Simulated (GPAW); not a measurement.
# MoTe₂: electron bands

MoTe₂ (space group P6₃/mmc, No. 194), a = 3.518 Å and c = 13.974 Å. The plot shows bands computed with PBE in GPAW (a plane-wave cutoff of 450 eV). Dots are the computed points. Zero is the top of the valence band.

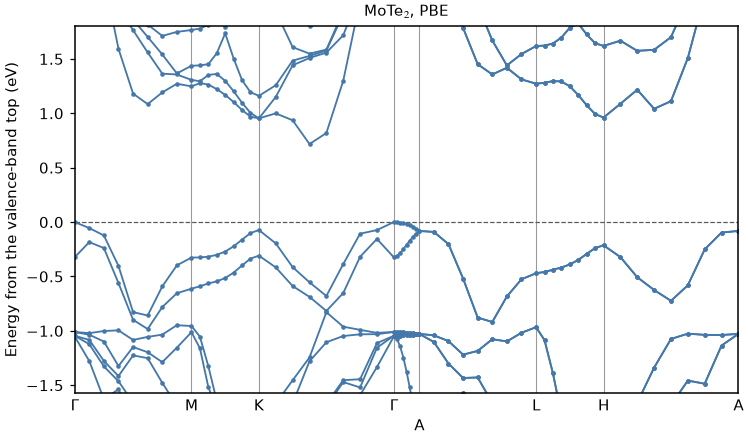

**Where on the path does the valence band peak?** At Γ.

**Where is the bottom of the conduction band?** Between K and Γ (about 38 % of the way from K).

**Is the gap on this path direct, and how large is it?** Indirect, 0.72 eV; the smallest vertical gap is 1.03 eV.

The run leaves out spin–orbit coupling, which for Te splits and shifts bands noticeably.

Measured cost of this study's runs, whether or not they are used above (GPAW, PBE, Te2Mo, 6 atoms, cutoff 450 eV), all on 8 MPI ranks of AMD EPYC 7R43 (Zen 3), shared host:

| run | k-mesh | wall time |
| --- | --- | --- |
| SCF | 6×6×2 | 14 s |
| bands | – | 28 s |

Each time is that of one step. Some steps read the files of earlier runs, which need not all be listed here.
